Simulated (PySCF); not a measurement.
# lithium hydroxide (LiHO): electronic excitations at several levels of theory, part 2 of 2

PySCF 2.14.0. Atoms count from 0. The steps go on from the part before.

## Step 10: Ultraviolet spectrum: wB97X-D/def2-SVPD

Job settings and geometry (Å):

```
{"job": {"kind": "uv", "xc": "wB97X-D", "basis": "def2-SVPD", "ip": true}, "charge": 0, "multiplicity": 1}
Li     1.354262     0.122448    -0.014219
O     -0.191417    -0.019423    -0.007130
H     -1.139884    -0.108105    -0.003761
```

With the program's defaults for keys left out, this is: TDDFT wB97X-D/def2-SVPD, vertical, gas phase, core orbitals frozen in the response.

Output:

```text
coarse grid: 2784 points
cycle   1  E = -83.1143825798  dE = -8.300e-02  |g| = 9.232e-01  |ddm| = 1.281e+00
cycle   2  E = -82.9001733189  dE =  2.142e-01  |g| = 1.402e+00  |ddm| = 1.230e+00
cycle   3  E = -83.2874974526  dE = -3.873e-01  |g| = 4.351e-02  |ddm| = 7.054e-01
cycle   4  E = -83.2880665983  dE = -5.691e-04  |g| = 1.064e-02  |ddm| = 7.211e-02
cycle   5  E = -83.2880944687  dE = -2.787e-05  |g| = 3.045e-03  |ddm| = 1.829e-02
cycle   6  E = -83.2880976156  dE = -3.147e-06  |g| = 2.459e-04  |ddm| = 5.726e-03
final grid: 27432 points
cycle   7  E = -83.3033632583  dE = -4.851e-05  |g| = 3.731e-03  |ddm| = 2.044e-02
cycle   8  E = -83.3033632508  dE =  7.520e-09  |g| = 4.146e-03  |ddm| = 4.400e-03
cycle   9  E = -83.3033662453  dE = -2.995e-06  |g| = 4.334e-04  |ddm| = 2.304e-03
cycle  10  E = -83.3033663110  dE = -6.565e-08  |g| = 1.199e-04  |ddm| = 4.213e-04
cycle  11  E = -83.3033663156  dE = -4.565e-09  |g| = 1.650e-05  |ddm| = 1.362e-04
cycle  12  E = -83.3033663158  dE = -2.077e-10  |g| = 2.196e-06  |ddm| = 3.807e-05
converged SCF energy = -83.3033663158

Static polarisability (au): isotropic 16.341, principal 15.783 15.783 17.458

Singlet excitations
state   eV       nm        f      main configurations
  1   4.6277    267.9   0.03394   H->L 0.86, H->L+4 0.10
  2   4.6277    267.9   0.03394   H-1->L 0.86, H-1->L+4 0.10
  3   6.1001    203.2   0.00000   H->L+1 0.40, H-1->L+2 0.40
  4   6.1002    203.2   0.00000   H->L+2 0.40, H-1->L+1 0.40
  5   6.1327    202.2   0.00000   H-1->L+1 0.47, H->L+2 0.47
  6   6.1772    200.7   0.05031   H->L+3 0.87
  7   6.1773    200.7   0.05031   H-1->L+3 0.87
  8   6.5495    189.3   0.04299   H-1->L+2 0.49, H->L+1 0.49
  9   7.4702    166.0   0.00686   H->L+4 0.88, H->L 0.10
 10   7.4702    166.0   0.00686   H-1->L+4 0.88, H-1->L 0.10

Triplet excitations (Tamm-Dancoff, eV): 4.6114 4.6115 5.9169 6.0262
Vertical ionisation energy (delta-SCF) = 9.3478 eV
```

Run time: 1.3 s. Hardware: 1 thread, shared host.

Key values: HOMO -8.33 eV, LUMO 0.16 eV; lowest singlet 4.63 eV.

## Step 11: Excited states and response: LC-wPBE/def2-SVPD

Job settings and geometry (Å):

```
{"job": {"kind": "uv", "xc": "LC-wPBE", "basis": "def2-SVPD", "ip": true}, "charge": 0, "multiplicity": 1}
Li     1.354262     0.122448    -0.014219
O     -0.191417    -0.019423    -0.007130
H     -1.139884    -0.108105    -0.003761
```

Method: TDDFT LC-wPBE/def2-SVPD, vertical, gas phase, core orbitals frozen in the response.

Output:

```text
coarse grid: 2784 points
cycle   1  E = -83.0774957247  dE = -1.150e-01  |g| = 9.187e-01  |ddm| = 1.286e+00
cycle   2  E = -82.9476737862  dE =  1.298e-01  |g| = 1.251e+00  |ddm| = 1.164e+00
cycle   3  E = -83.2480078047  dE = -3.003e-01  |g| = 3.601e-02  |ddm| = 6.260e-01
cycle   4  E = -83.2484172365  dE = -4.094e-04  |g| = 8.792e-03  |ddm| = 4.573e-02
cycle   5  E = -83.2484445429  dE = -2.731e-05  |g| = 2.304e-03  |ddm| = 1.222e-02
cycle   6  E = -83.2484472656  dE = -2.723e-06  |g| = 2.194e-04  |ddm| = 3.862e-03
final grid: 27432 points
cycle   7  E = -83.2677284492  dE = -6.034e-05  |g| = 5.491e-03  |ddm| = 2.441e-02
cycle   8  E = -83.2677280852  dE =  3.640e-07  |g| = 6.195e-03  |ddm| = 5.870e-03
cycle   9  E = -83.2677348829  dE = -6.798e-06  |g| = 3.588e-04  |ddm| = 3.297e-03
cycle  10  E = -83.2677349613  dE = -7.843e-08  |g| = 1.294e-04  |ddm| = 6.298e-04
cycle  11  E = -83.2677349677  dE = -6.368e-09  |g| = 1.879e-05  |ddm| = 1.859e-04
cycle  12  E = -83.2677349680  dE = -3.172e-10  |g| = 2.275e-06  |ddm| = 4.894e-05
converged SCF energy = -83.2677349680

Static polarisability (au): isotropic 15.700, principal 15.027 15.028 17.046

Singlet excitations
state   eV       nm        f      main configurations
  1   5.0562    245.2   0.03947   H->L 0.67, H-1->L 0.14, H->L+4 0.13
  2   5.0573    245.2   0.03947   H-1->L 0.67, H->L 0.14, H-1->L+4 0.13
  3   6.6395    186.7   0.04898   H->L+3 0.79, H->L+5 0.15
  4   6.6401    186.7   0.04856   H-1->L+3 0.78, H-1->L+5 0.15
  5   6.6439    186.6   0.00016   H-1->L+2 0.30, H->L+1 0.28, H-1->L+1 0.15
  6   6.6510    186.4   0.00018   H->L+1 0.38, H-1->L+2 0.38
  7   6.6585    186.2   0.00132   H->L+2 0.39, H-1->L+1 0.36
  8   7.2064    172.0   0.05626   H-1->L+1 0.33, H->L+2 0.32, H->L+1 0.16
  9   8.1467    152.2   0.00577   H->L+4 0.68, H-1->L+4 0.13, H->L 0.13
 10   8.1647    151.9   0.00569   H-1->L+4 0.68, H->L+4 0.13, H-1->L 0.13

Triplet excitations (Tamm-Dancoff, eV): 4.9239 4.9240 6.2982 6.4269
Vertical ionisation energy (delta-SCF) = 9.4412 eV
```

It took 1.8 s on 1 thread, shared host.

Key values: HOMO -9.31 eV, LUMO 0.05 eV; lowest singlet 5.06 eV.

## Step 12: Ultraviolet spectrum: PBE0/6-31G*

Job settings and geometry (Å):

```
{"job": {"kind": "uv", "xc": "PBE0", "basis": "6-31G*"}, "charge": 0, "multiplicity": 1}
Li     1.354262     0.122448    -0.014219
O     -0.191417    -0.019423    -0.007130
H     -1.139884    -0.108105    -0.003761
```

Level: TDDFT PBE0/6-31G*, vertical, gas phase, core orbitals frozen in the response.

Output:

```text
coarse grid: 2784 points
cycle   1  E = -83.0689409250  dE =  3.854e-02  |g| = 9.564e-01  |ddm| = 1.233e+00
cycle   2  E = -80.2358698341  dE =  2.833e+00  |g| = 2.711e+00  |ddm| = 2.875e+00
cycle   3  E = -83.2302806457  dE = -2.994e+00  |g| = 2.987e-01  |ddm| = 2.697e+00
cycle   4  E = -83.2557491259  dE = -2.547e-02  |g| = 5.817e-02  |ddm| = 3.111e-01
cycle   5  E = -83.2565455357  dE = -7.964e-04  |g| = 1.093e-02  |ddm| = 5.533e-02
cycle   6  E = -83.2565654859  dE = -1.995e-05  |g| = 3.548e-03  |ddm| = 6.615e-03
cycle   7  E = -83.2565678714  dE = -2.386e-06  |g| = 7.089e-04  |ddm| = 1.904e-03
final grid: 27432 points
cycle   8  E = -83.2542401116  dE = -4.165e-05  |g| = 1.048e-02  |ddm| = 1.848e-02
cycle   9  E = -83.2541937187  dE =  4.639e-05  |g| = 1.867e-02  |ddm| = 1.696e-02
cycle  10  E = -83.2542619646  dE = -6.825e-05  |g| = 3.853e-04  |ddm| = 1.103e-02
cycle  11  E = -83.2542620007  dE = -3.607e-08  |g| = 1.075e-04  |ddm| = 4.324e-04
cycle  12  E = -83.2542620032  dE = -2.567e-09  |g| = 4.342e-06  |ddm| = 8.842e-05
cycle  13  E = -83.2542620032  dE = -9.393e-12  |g| = 7.645e-07  |ddm| = 7.650e-06
converged SCF energy = -83.2542620032

Static polarisability (au): isotropic 14.908, principal 13.790 13.790 17.143

Singlet excitations
state   eV       nm        f      main configurations
  1   3.8139    325.1   0.03772   H-1->L 0.99
  2   3.8142    325.1   0.03773   H->L 0.99
  3   5.6895    217.9   0.00000   H->L+2 0.44, H-1->L+1 0.44
  4   5.6895    217.9   0.00000   H->L+1 0.44, H-1->L+2 0.44
  5   5.7228    216.6   0.00000   H-1->L+2 0.49, H->L+1 0.49
  6   6.1733    200.8   0.04501   H->L+3 0.98
  7   6.1734    200.8   0.04502   H-1->L+3 0.98
  8   6.7040    184.9   0.10265   H-1->L+1 0.48, H->L+2 0.48
  9   8.4554    146.6   0.00608   H-2->L 0.98
 10   8.9613    138.4   0.01313   H-1->L+4 0.99

Triplet excitations (Tamm-Dancoff, eV): 3.7408 3.7417 5.2658 5.4513
```

Run time: 0.6 s. Hardware: 1 thread, shared host.

In short: HOMO -5.94 eV, LUMO -0.86 eV; lowest singlet 3.81 eV.

## Step 13: TDDFT and polarisability: PBE0/def2-SVP

Job settings and geometry (Å):

```
{"job": {"kind": "uv", "xc": "PBE0", "basis": "def2-SVP"}, "charge": 0, "multiplicity": 1}
Li     1.354262     0.122448    -0.014219
O     -0.191417    -0.019423    -0.007130
H     -1.139884    -0.108105    -0.003761
```

Level: TDDFT PBE0/def2-SVP, vertical, gas phase, core orbitals frozen in the response.

Output:

```text
coarse grid: 2784 points
cycle   1  E = -82.9995580688  dE =  2.175e-02  |g| = 9.600e-01  |ddm| = 1.391e+00
cycle   2  E = -80.5539977381  dE =  2.446e+00  |g| = 2.606e+00  |ddm| = 2.718e+00
cycle   3  E = -83.1594317882  dE = -2.605e+00  |g| = 3.077e-01  |ddm| = 2.519e+00
cycle   4  E = -83.1852285197  dE = -2.580e-02  |g| = 6.390e-02  |ddm| = 2.682e-01
cycle   5  E = -83.1861458649  dE = -9.173e-04  |g| = 5.094e-03  |ddm| = 6.405e-02
cycle   6  E = -83.1861517451  dE = -5.880e-06  |g| = 2.664e-03  |ddm| = 6.413e-03
final grid: 27432 points
cycle   7  E = -83.2030454052  dE = -3.160e-05  |g| = 1.402e-02  |ddm| = 2.186e-02
cycle   8  E = -83.2029684451  dE =  7.696e-05  |g| = 2.437e-02  |ddm| = 2.393e-02
cycle   9  E = -83.2030838885  dE = -1.154e-04  |g| = 4.086e-04  |ddm| = 1.518e-02
cycle  10  E = -83.2030839212  dE = -3.271e-08  |g| = 1.096e-04  |ddm| = 3.517e-04
cycle  11  E = -83.2030839237  dE = -2.487e-09  |g| = 5.914e-06  |ddm| = 8.479e-05
cycle  12  E = -83.2030839237  dE = -1.309e-11  |g| = 6.938e-07  |ddm| = 9.151e-06
converged SCF energy = -83.2030839237

Static polarisability (au): isotropic 12.452, principal 9.765 9.765 17.826

Singlet excitations
state   eV       nm        f      main configurations
  1   3.7995    326.3   0.03306   H->L 0.97
  2   3.7998    326.3   0.03306   H-1->L 0.97
  3   6.3880    194.1   0.00385   H->L+1 0.96
  4   6.3882    194.1   0.00385   H-1->L+1 0.96
  5   6.5965    188.0   0.00000   H->L+3 0.30, H-1->L+2 0.30, H-1->L+3 0.20
  6   6.5965    188.0   0.00000   H->L+2 0.30, H-1->L+3 0.30, H->L+3 0.20
  7   6.6319    187.0   0.00000   H-1->L+2 0.35, H->L+3 0.35, H-1->L+3 0.15
  8   8.2782    149.8   0.02615   H-2->L 0.83
  9   8.3528    148.4   0.03068   H->L+4 0.94
 10   8.3529    148.4   0.03067   H-1->L+4 0.94

Triplet excitations (Tamm-Dancoff, eV): 3.7179 3.7181 6.0234 6.2620
```

It took 0.5 s on 1 thread, shared host.

In short: HOMO -5.83 eV, LUMO -0.78 eV; lowest singlet 3.80 eV.

## Step 14: TDDFT and polarisability: PBE0/def2-TZVP

Job settings and geometry (Å):

```
{"job": {"kind": "uv", "xc": "PBE0", "basis": "def2-TZVP"}, "charge": 0, "multiplicity": 1}
Li     1.354262     0.122448    -0.014219
O     -0.191417    -0.019423    -0.007130
H     -1.139884    -0.108105    -0.003761
```

Method: TDDFT PBE0/def2-TZVP, vertical, gas phase, core orbitals frozen in the response.

Output:

```text
coarse grid: 2784 points
cycle   1  E = -83.1072121586  dE =  2.894e-02  |g| = 1.004e+00  |ddm| = 1.036e+00
cycle   2  E = -80.5976874785  dE =  2.510e+00  |g| = 2.661e+00  |ddm| = 2.624e+00
cycle   3  E = -83.2722244034  dE = -2.675e+00  |g| = 3.373e-01  |ddm| = 2.500e+00
cycle   4  E = -83.3009037984  dE = -2.868e-02  |g| = 7.504e-02  |ddm| = 2.162e-01
cycle   5  E = -83.3020856590  dE = -1.182e-03  |g| = 8.327e-03  |ddm| = 5.424e-02
cycle   6  E = -83.3020985627  dE = -1.290e-05  |g| = 2.429e-03  |ddm| = 7.446e-03
cycle   7  E = -83.3020996119  dE = -1.049e-06  |g| = 6.387e-04  |ddm| = 1.248e-03
final grid: 27432 points
cycle   8  E = -83.3070735630  dE = -1.397e-04  |g| = 1.187e-02  |ddm| = 2.511e-02
cycle   9  E = -83.3070268925  dE =  4.667e-05  |g| = 2.000e-02  |ddm| = 1.406e-02
cycle  10  E = -83.3070963324  dE = -6.944e-05  |g| = 9.576e-04  |ddm| = 9.403e-03
cycle  11  E = -83.3070964981  dE = -1.657e-07  |g| = 1.386e-04  |ddm| = 4.989e-04
cycle  12  E = -83.3070965018  dE = -3.678e-09  |g| = 1.528e-05  |ddm| = 7.287e-05
cycle  13  E = -83.3070965018  dE = -5.686e-11  |g| = 1.697e-06  |ddm| = 1.408e-05
converged SCF energy = -83.3070965018

Static polarisability (au): isotropic 12.970, principal 11.324 11.324 16.263

Singlet excitations
state   eV       nm        f      main configurations
  1   4.1192    301.0   0.03313   H-1->L 1.00
  2   4.1193    301.0   0.03313   H->L 1.00
  3   6.3482    195.3   0.00000   H->L+1 0.50, H-1->L+2 0.50
  4   6.3482    195.3   0.00000   H->L+2 0.50, H-1->L+1 0.50
  5   6.3789    194.4   0.00000   H-1->L+1 0.50, H->L+2 0.50
  6   6.7937    182.5   0.05440   H-1->L+3 0.97
  7   6.7939    182.5   0.05439   H->L+3 0.97
  8   7.4977    165.4   0.19662   H-1->L+2 0.49, H->L+1 0.49
  9   8.4419    146.9   0.00133   H->L+4 0.85, H->L+5 0.12
 10   8.4419    146.9   0.00133   H-1->L+4 0.85, H-1->L+5 0.12

Triplet excitations (Tamm-Dancoff, eV): 4.0217 4.0218 5.8814 6.0964
```

It took 0.8 s on 1 thread, shared host.

In short: HOMO -6.21 eV, LUMO -0.85 eV; lowest singlet 4.12 eV.

## Step 15: Comparing the runs: electronic excitations

Excitations and ground-state properties, with basis size and wall time:

```csv
run,lowest singlet (eV),brightest (eV),f,gap (eV),α (Å³),μ (D),functions,time
HF/def2-SVPD,6.21,8.19,0.052,10.53,1.92,4.57,43,0.2 s
LDA/def2-SVPD,3.79,5.56,0.053,3.87,2.80,4.21,43,1.2 s
PBE/def2-SVPD,3.52,5.37,0.053,3.56,2.84,4.26,43,1.9 s
B3LYP/def2-SVPD,4.10,5.88,0.053,5.07,2.55,4.34,43,1.2 s
PBE0/def2-SVPD,4.36,6.09,0.052,5.56,2.46,4.38,43,1.2 s
BHandHLYP/def2-SVPD,4.98,7.15,0.053,7.31,2.22,4.43,43,1.2 s
CAM-B3LYP/def2-SVPD,4.53,6.76,0.055,7.45,2.43,4.35,43,2.2 s
wB97X-D/def2-SVPD,4.63,6.18,0.050,8.49,2.42,4.48,43,1.3 s
LC-wPBE/def2-SVPD,5.06,7.21,0.056,9.36,2.33,4.40,43,1.8 s
PBE0/6-31G*,3.81,6.70,0.103,5.08,2.21,3.66,30,0.6 s
PBE0/def2-SVP,3.80,3.80,0.033,5.06,1.85,3.60,28,0.5 s
PBE0/def2-TZVP,4.12,7.50,0.197,5.36,1.92,4.14,51,0.8 s
```

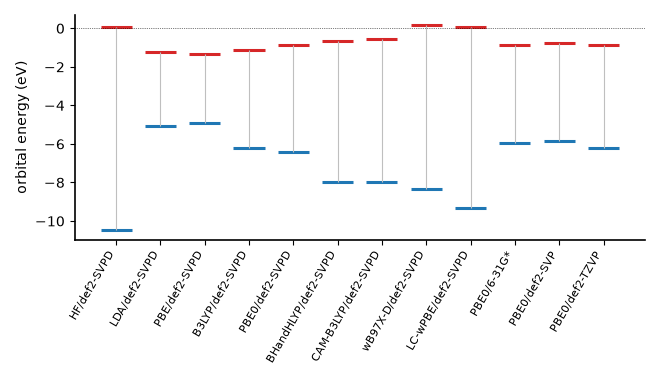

HOMO (blue) and LUMO (red) run by run.

Measured dipole: 4.75 D (gas; NIST CCCBDB Release 22 (SRD 101), experimental dipoles).

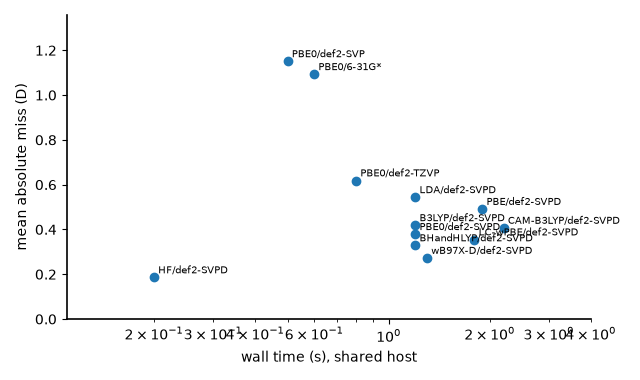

Cost against miss for the measured dipole.

## Step 16: Results

What follows sums up all 2 parts.

| quantity | value |
| --- | --- |
| point group | C∞v |
| rotational constants (main isotopes) | 36.85, 36.85 GHz |
| lowest singlet (HF/def2-SVPD) | 6.21 eV (200 nm), f = 0.043 |
| brightest single state of those computed | state 8, 8.19 eV, f = 0.052 |
| lowest triplet | 6.00 eV |
| vertical ionisation energy (ΔSCF) | 7.52 eV |
| range of the lowest singlet | 3.52 to 6.21 eV |

**Reading.** Single values in the summary come from the first run of each kind that ended normally (HF/def2-SVPD), which need not be the best level. Relaxing lowered the energy by 0.009 eV in 3 steps; the close pair that moved most is Li0–O1, from 1.524 to 1.552 Å. No frequency check was run at this level, so the end point may be a saddle. The first singlet state (HOMO→LUMO 0.77, HOMO→LUMO+4 0.17) lies at 6.21 eV and is weak; of the 10 states computed, the strongest absorption comes from states 1 to 2 together at 6.21 eV. The lowest triplet lies 0.21 eV below the lowest singlet (triplets in Tamm-Dancoff, singlets in full TDDFT). At HF/def2-SVPD, the highest states lie near or above the ionisation energy, where they hang on the basis. ΔSCF puts the ionisation energy at 7.52 eV, 2.92 eV below −ε(HOMO). The dipole moment, 4.57 D, compares with 4.75 D measured. The lowest singlet runs from 3.52 eV (PBE/def2-SVPD) to 6.21 eV (HF/def2-SVPD), while the orbital gap spans 3.56 to 10.53 eV. The lowest state need not be the same one in every run. The runs solved for a few states only, so the brightest column depends on that window. For the measured dipole, HF/def2-SVPD misses least (0.19 D, 0.2 s) and PBE0/def2-SVP most (1.15 D, 0.5 s). One molecule ranks no method: errors cancel, and vibration and temperature are missing from all runs.
